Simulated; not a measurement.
## Ti6O: geometry relaxation (part 1 of 2)

- system: Ti6O (slab, 7 atoms in the cell)
- method: DFT PBE, scalar-relativistic, plane waves, PAW, PAW set soft_1, no spin polarisation

The structure derives from an entry of the Crystallography Open Database. The input holds or restrains some coordinates. Forces given for the steps count only the free coordinates. Figures and captions count atoms from 1; the log counts them from 0 in places.

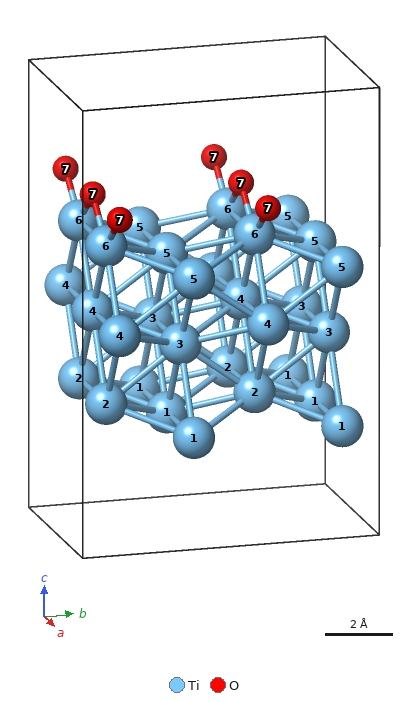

Fig. 1: The input geometry (ball-and-stick view of the 2 × 2 repeat of the cell, with the vacuum cut short, seen slightly off an axis; atoms are numbered from 1 in the order of the input). An atom can appear more than once, as a periodic image.

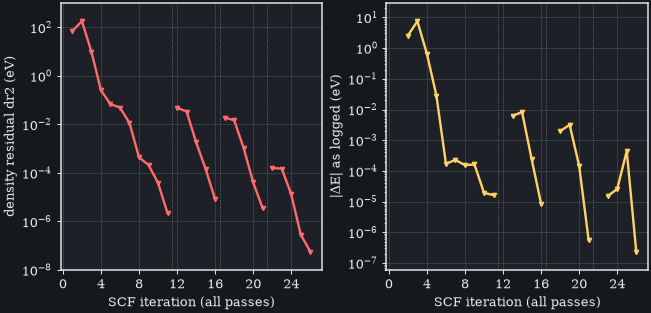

Fig. 2: Convergence of the self-consistent field: density residual dr2 and size of the energy change against the SCF iteration. The dotted lines part the SCF passes of the relaxation: geometry steps, rejected trials and re-solves on a re-selected basis. The passes take 11, 5, 5 and 5 iterations.

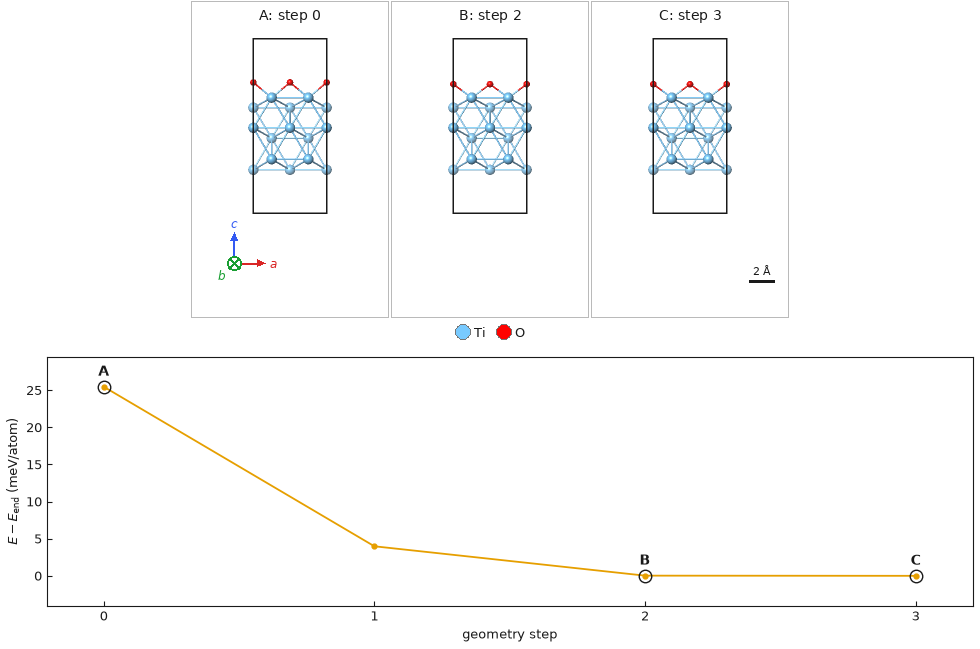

Fig. 3: Frames of the restrained relaxation (ball-and-stick view of the 2 × 1 repeat of the cell, with the vacuum cut short, along the b axis) above the curves, on which the letters mark them (the first geometry is step 0 here and step 1 in the log).

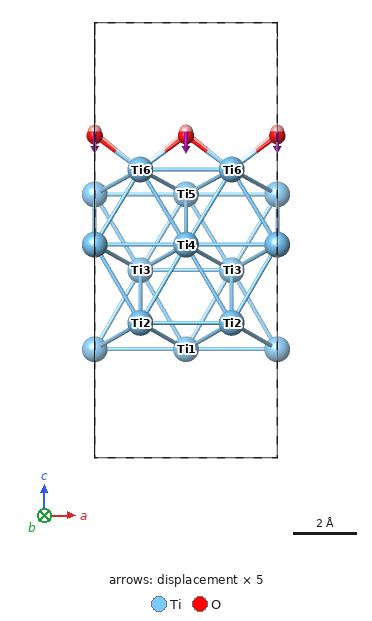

Fig. 4: Start (faint) and end (solid) with the displacements as pink arrows, magnified 5 times (ball-and-stick view of the 2 × 1 repeat of the cell, with the vacuum cut short, along the b axis). After 3 geometry steps the energy has fallen by 25.5 meV per atom. Largest force component: 2.4 eV/Å at the start, 0.00023 eV/Å at the end. The atom that moves furthest is O7 (0.14 Å). Ti stays in place. The cell doesn't change. Distances before and after: Ti6–O7 1.910 → 1.822 Å. Among the angles that change: Ti6–O7–Ti6 100.6° → 107.5°. (Atoms are counted from 1 in the order of the input.)

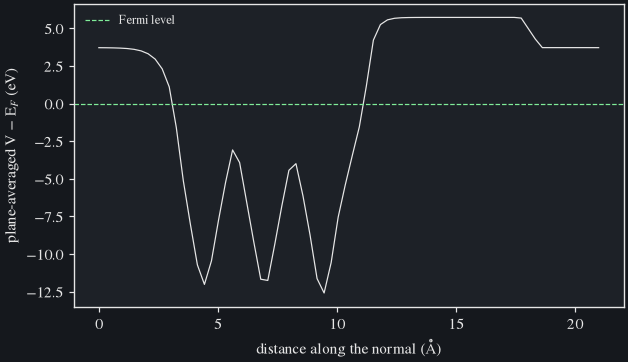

Fig. 5: Plane average of the electrostatic potential energy of an electron across the cell, from the Fermi level. The vacuum level lies 5.73 eV above the Fermi level on the upper side and 3.72 eV on the lower.

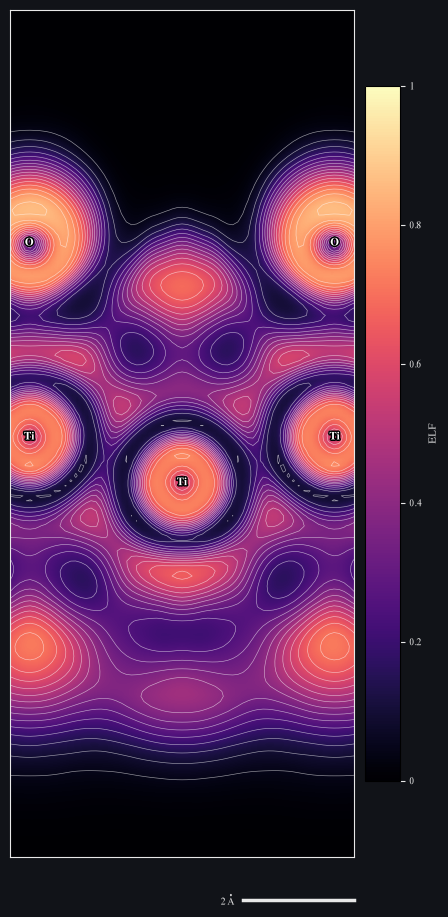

Fig. 6: Electron localisation function on the (11̄0) plane of the calculation cell, a cut from vacuum to vacuum. Atoms in the plane: Ti and O. Ti–Ti (2.87 Å): the ELF is about 0.20 at the midpoint; no shared electron pair. The strong features right at Ti lie inside the PAW spheres (semicore, d or f shells) and say nothing about bonding. Core electrons are frozen (PAW), so the fields are smoothed inside the atomic spheres.

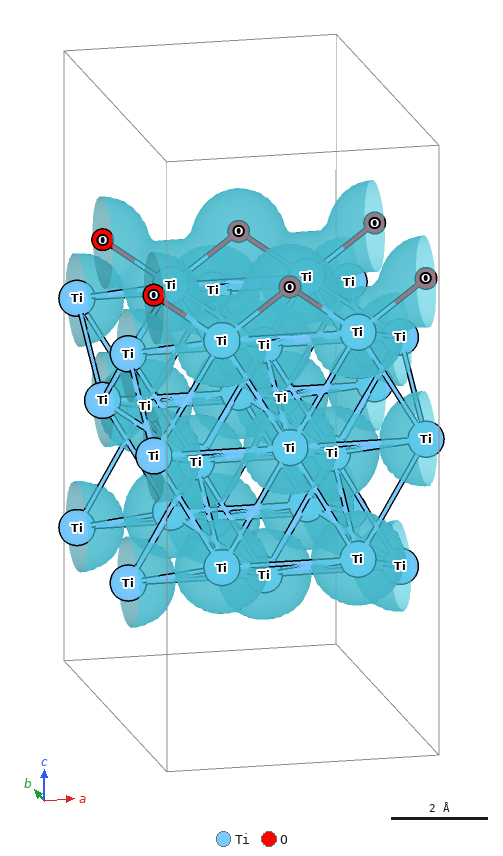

Fig. 7: Isosurface of the valence charge density (pseudo) at 0.4 e/Å³ (cyan), seen slightly off an axis. Sticks mark near contacts. At this value the density is joined into chains; it holds about 80 % of the electrons treated as valence (semicore included). It is pinched off along the Ti–Ti (2.83 Å), Ti–Ti (2.87 Å) and Ti–Ti (2.92 Å) contacts. On the grid the lowest density along these lines, outside the cores, is 1 e/Å³ (Ti–O, 1.82 Å), 0.21 e/Å³ (Ti–Ti, 2.83 Å), 0.19 e/Å³ (Ti–Ti, 2.87 Å) and 0.19 e/Å³ (Ti–Ti, 2.92 Å).

The input that produced these results follows, with the program's output.

### The input
```yaml
crystal:
  lattice:
    - [2.9381632086, 0.0, 0.0]
    - [0.0, 4.6504654178, 0.0]
    - [0.0, 0.0, 21.2842240647]
  atoms:
    - { symbol: Ti, position: [0.0, 0.75, 0.1879326203] }
    - { symbol: Ti, position: [0.5, 0.25, 0.2277825419] }
    - { symbol: Ti, position: [0.5, 0.75, 0.3074823851] }
    - { symbol: Ti, position: [0.0, 0.25, 0.3461291958] }
    - { symbol: Ti, position: [0.0, 0.75, 0.4220680041] }
    - { symbol: Ti, position: [0.5, 0.25, 0.4596937166] }
    - { symbol: O, position: [1.0, 0.25, 0.5170131658] }
basis:
  ecutwfc: 420
kpoints:
  mp_grid: { grid: [9, 6, 1] }
hamiltonian:
  xc: pbe
  pseudopotentials: { kind: paw, paw: { folder: soft_1 } }
scf:
  occupations: { method: gaussian, width: 0.1 }
output:
  forces: true
  eigenvalues: true
  write_density: true
  write_potential: true
  elf: true
  volumetric_format: npy
relax:
  adjacent_minimum: "off"
  f_tol: 0.025
  max_steps: 16
  constraints: [{ sites: [0, 1, 2, 3, 4, 5] }, { sites: [6], fix: xy }]
efield:
  axis: 3
  dipole_correction: true
  ramp_width: 0.04
```

Run as:
```bash
dft run input.yaml --threads 2 --pin off --max-ram 6144MiB --backend cpu --events-out ev --progress --plain --runs-dir out
```

### Output
```
Engine: dft, aarch64-unknown-linux-gnu
Pseudopotentials: kind: paw
Pseudopotential: Ti, paw, valence charge 12, recommended cutoff 420 eV (normal), [file]
Pseudopotential: O, paw, valence charge 6, recommended cutoff 420 eV (normal), [file]
Functional definition: PBE
  parameter kappa = 0.804
  parameter beta = 0.06672455060314922
  exchange = pbe_x(kappa = kappa, mu = beta*pi^2/3)
  correlation = pbe_c(beta = beta)
Crystal: 7 atoms, lattice volume = 290.824 Å³
Basis set: ecut = 420 eV, 5681 PW (Γ), exchange–correlation on 40×64×288 points (8 copies of the dense FFT grid, shifted against one another)
Bands: 47, of which v1, the nominal top of the filled ones, is band 39 counted from 1 (38 counted from 0)
Symmetry: 4 space group operations
Space group: Pmm2 (ITA 25), of the structure as read, at distance tolerance 6.6e-5 Å
k-points: 20 of 54
Non-local potential: Ti, projectors of the file, l = 0: 3, l = 1: 2, l = 2: 3, l = 3: 1
Non-local potential: O, projectors of the file, l = 0: 2, l = 1: 2, l = 2: 1
PAW form: soft (Blöchl's): semilocal exchange-correlation on the pseudo side does not see the compensation charge
PAW one-centre angular grid: Ti, 590 points (default); XC on 64 Gauss nodes
PAW one-centre angular grid: O, 110 points (default); XC on 64 Gauss nodes
Initial density: superposition of atomic densities (neutral atoms: chi_scale 0, normalization atom)
Initial wavefunctions: pseudopotential atomic-orbital guess
Functional: x = pbe(κ = 0.804, μ = 0.2195149727645171), c = pbe(β = 0.06672455060314922)
SCF iter   1: F=—  HF=-15569.657459 eV  |F-HF|=—  |Δ(HF+E_count)|=         —  Δρ=6.88e-2  dr2=7.15e1  ethr=3.10e-3  p=-0.000 e·Å  D=-1.56e-7 V/Å  ΔV_dip=0.00 eV  dr2_dipole=1.58e1  V_vac-E_F(+/−)=8.13/8.13 eV  ⟨swp⟩=10.0  Hψ=4664  notcnv=0
efield: sawtooth ramp at fractional position 0.8325 (placed from the atoms, in the widest stretch of the axis that holds none; the zero of the levels goes with the place), width 0.0400; the density the first Hamiltonian is built on has a dipole p = -0.000 e·Å; the dipole correction subtracts the counter field D = -1.56e-7 V/Å, which shifts the + side's vacuum level by +0.00 eV against the − side's; the planar-averaged density in the ramp window peaks in size at 5.9e-7 e/Å³
preconditioner: auto → LDOS  [metal: Δε(μ)=0.052 eV  Ē_g=3.395 eV  σ=0.100 eV  W_gap=0.28  n_scr=42 (ndim 8)  ℏωp=11.5 eV  f_vac=0.529  D(μ)=8.14/eV (n_scr^D=50)  β→1.0]
SCF iter   2: F=—  HF=-15572.199878 eV  |F-HF|=—  |Δ(HF+E_count)|=    2.54e0  Δρ=1.21e-1  dr2=1.81e2  ethr=3.10e-3  p=-0.507 e·Å  D=-3.15e-1 V/Å  ΔV_dip=6.71 eV  dr2_dipole=8.36e1  V_vac-E_F(+/−)=6.67/-0.04 eV  ⟨swp⟩=10.3  Hψ=4340  notcnv=0  defer=33  recentre
SCF iter   3: F=—  HF=-15564.711270 eV  |F-HF|=—  |Δ(HF+E_count)|=    7.49e0  Δρ=2.56e-2  dr2=1.00e1  ethr=3.10e-3  p=-0.087 e·Å  D=-5.38e-2 V/Å  ΔV_dip=1.15 eV  dr2_dipole=3.25e0  V_vac-E_F(+/−)=6.84/5.70 eV  ⟨swp⟩=8.6  Hψ=3597  notcnv=0  defer=20
SCF iter   4: F=—  HF=-15564.060120 eV  |F-HF|=—  |Δ(HF+E_count)|=   6.51e-1  Δρ=7.68e-3  dr2=2.56e-1  ethr=3.10e-3  p=-0.147 e·Å  D=-9.17e-2 V/Å  ΔV_dip=1.95 eV  dr2_dipole=3.90e-2  V_vac-E_F(+/−)=6.27/4.32 eV  ⟨swp⟩=5.0  Hψ=1656  notcnv=0  defer=23
SCF iter   5: F=—  HF=-15564.031663 eV  |F-HF|=—  |Δ(HF+E_count)|=   2.85e-2  Δρ=3.32e-3  dr2=6.82e-2  ethr=3.29e-4  p=-0.192 e·Å  D=-1.19e-1 V/Å  ΔV_dip=2.54 eV  dr2_dipole=1.62e-2  V_vac-E_F(+/−)=6.51/3.96 eV  ⟨swp⟩=4.3  Hψ=1726  notcnv=0  defer=21
SCF iter   6: F=—  HF=-15564.031835 eV  |F-HF|=—  |Δ(HF+E_count)|=   1.72e-4  Δρ=1.46e-3  dr2=4.98e-2  ethr=8.75e-5  p=-0.202 e·Å  D=-1.25e-1 V/Å  ΔV_dip=2.67 eV  dr2_dipole=1.96e-2  V_vac-E_F(+/−)=6.47/3.80 eV  ⟨swp⟩=2.8  Hψ=1509  notcnv=0  defer=15
SCF iter   7: F=—  HF=-15564.031607 eV  |F-HF|=—  |Δ(HF+E_count)|=   2.28e-4  Δρ=1.16e-3  dr2=1.15e-2  ethr=6.39e-5  p=-0.204 e·Å  D=-1.27e-1 V/Å  ΔV_dip=2.70 eV  dr2_dipole=3.94e-3  V_vac-E_F(+/−)=6.46/3.77 eV  ⟨swp⟩=2.0  Hψ=1048  notcnv=0  defer=14
SCF iter   8: F=—  HF=-15564.031762 eV  |F-HF|=—  |Δ(HF+E_count)|=   1.55e-4  Δρ=3.41e-4  dr2=4.38e-4  ethr=1.47e-5  p=-0.203 e·Å  D=-1.26e-1 V/Å  ΔV_dip=2.68 eV  dr2_dipole=4.83e-5  V_vac-E_F(+/−)=6.43/3.75 eV  ⟨swp⟩=2.0  Hψ=1199  notcnv=0  defer=14
SCF iter   9: F=—  HF=-15564.031925 eV  |F-HF|=—  |Δ(HF+E_count)|=   1.63e-4  Δρ=1.38e-4  dr2=2.12e-4  ethr=5.62e-7  p=-0.202 e·Å  D=-1.25e-1 V/Å  ΔV_dip=2.67 eV  dr2_dipole=1.35e-4  V_vac-E_F(+/−)=6.42/3.75 eV  ⟨swp⟩=3.3  Hψ=1601  notcnv=0  defer=14
SCF iter  10: F=—  HF=-15564.031945 eV  |F-HF|=—  |Δ(HF+E_count)|=   1.95e-5  Δρ=6.72e-5  dr2=3.92e-5  ethr=2.72e-7  p=-0.203 e·Å  D=-1.26e-1 V/Å  ΔV_dip=2.69 eV  dr2_dipole=2.23e-5  V_vac-E_F(+/−)=6.42/3.73 eV  ⟨swp⟩=1.9  Hψ=1106  notcnv=0  defer=14
SCF iter  11: F=-15564.031962 eV  HF=-15564.031961 eV  |F-HF|=1.23e-6  |Δ(HF+E_count)|=   1.63e-5  Δρ=2.56e-5  dr2=2.15e-6  ethr=2.00e-8  p=-0.204 e·Å  D=-1.27e-1 V/Å  ΔV_dip=2.70 eV  dr2_dipole=2.03e-7  V_vac-E_F(+/−)=6.42/3.72 eV  ⟨swp⟩=31.8  Hψ=11109  notcnv=0
SCF 1 converged in 11 iterations: F = -15564.031962 eV  dr2 = 2.15e-6
  greatest PAW one-centre occupation: 0.999 electrons in one spin orbital (limit 2), on the Ti atom at site 3 (counted from 0), in its partial waves of l = 0
relax step   1: F+E_penalty+E_count = -15564.03196212 eV  Δ(F+E_penalty+E_count) = +0.000e0 eV  max|allowed force component| = 2.395e0 eV/Å  Δτ_max = 0.0000 Å  (11 SCF iters, dr2 threshold 1.56e-5 eV, accepted)
Initial density: handed on by an earlier stage of this run
Initial wavefunctions: those handed on with the density
iter 1 solved again at ethr=6.30e-5 eV; its pass at ethr=3.10e-3 eV (dr2=4.92e-2 eV) is discarded
SCF iter   1: F=—  HF=-15564.197088 eV  |F-HF|=—  |Δ(HF+E_count)|=         —  Δρ=3.44e-3  dr2=4.88e-2  ethr=6.30e-5  p=-0.204 e·Å  D=-1.27e-1 V/Å  ΔV_dip=2.70 eV  dr2_dipole=9.78e-3  V_vac-E_F(+/−)=6.42/3.72 eV  ⟨swp⟩=2.0  Hψ=2924  notcnv=0  defer=18
efield: sawtooth ramp at fractional position 0.8325 (handed on by an earlier solve), width 0.0400; the density the first Hamiltonian is built on has a dipole p = -0.204 e·Å; the dipole correction subtracts the counter field D = -1.27e-1 V/Å, which shifts the + side's vacuum level by +2.70 eV against the − side's; the planar-averaged density in the ramp window peaks in size at 3.1e-6 e/Å³
preconditioner: auto → LDOS  [metal: Δε(μ)=0.019 eV  Ē_g=2.751 eV  σ=0.100 eV  W_gap=0.11  n_scr=42 (ndim 8)  ℏωp=11.5 eV  f_vac=0.552  D(μ)=8.33/eV (n_scr^D=50)  β→1.0]
SCF iter   2: F=—  HF=-15564.190873 eV  |F-HF|=—  |Δ(HF+E_count)|=   6.22e-3  Δρ=2.37e-3  dr2=3.40e-2  ethr=6.26e-5  p=-0.149 e·Å  D=-9.28e-2 V/Å  ΔV_dip=1.97 eV  dr2_dipole=5.27e-3  V_vac-E_F(+/−)=5.70/3.72 eV  ⟨swp⟩=3.0  Hψ=1824  notcnv=0  defer=18
SCF iter   3: F=—  HF=-15564.182638 eV  |F-HF|=—  |Δ(HF+E_count)|=   8.24e-3  Δρ=7.30e-4  dr2=1.85e-3  ethr=4.35e-5  p=-0.173 e·Å  D=-1.07e-1 V/Å  ΔV_dip=2.29 eV  dr2_dipole=7.83e-6  V_vac-E_F(+/−)=6.01/3.72 eV  ⟨swp⟩=2.5  Hψ=1404  notcnv=0  defer=18
SCF iter   4: F=—  HF=-15564.182389 eV  |F-HF|=—  |Δ(HF+E_count)|=   2.49e-4  Δρ=2.36e-4  dr2=1.46e-4  ethr=2.38e-6  p=-0.172 e·Å  D=-1.07e-1 V/Å  ΔV_dip=2.28 eV  dr2_dipole=1.03e-5  V_vac-E_F(+/−)=6.00/3.72 eV  ⟨swp⟩=2.9  Hψ=1464  notcnv=0  defer=18
SCF iter   5: F=-15564.182377 eV  HF=-15564.182380 eV  |F-HF|=2.77e-6  |Δ(HF+E_count)|=   8.52e-6  Δρ=4.98e-5  dr2=8.11e-6  ethr=1.28e-7  p=-0.172 e·Å  D=-1.07e-1 V/Å  ΔV_dip=2.28 eV  dr2_dipole=1.29e-6  V_vac-E_F(+/−)=6.00/3.72 eV  ⟨swp⟩=19.8  Hψ=9219  notcnv=0
SCF 2 converged in 5 iterations: F = -15564.182377 eV  dr2 = 8.11e-6
```

The PBE relaxation behind this (7 atoms in its input) took 66 s of wall time on 2 threads of Arm Neoverse V2, with a peak memory of 0.59 GiB. The host was shared, so the time is rough. The program was a development build.
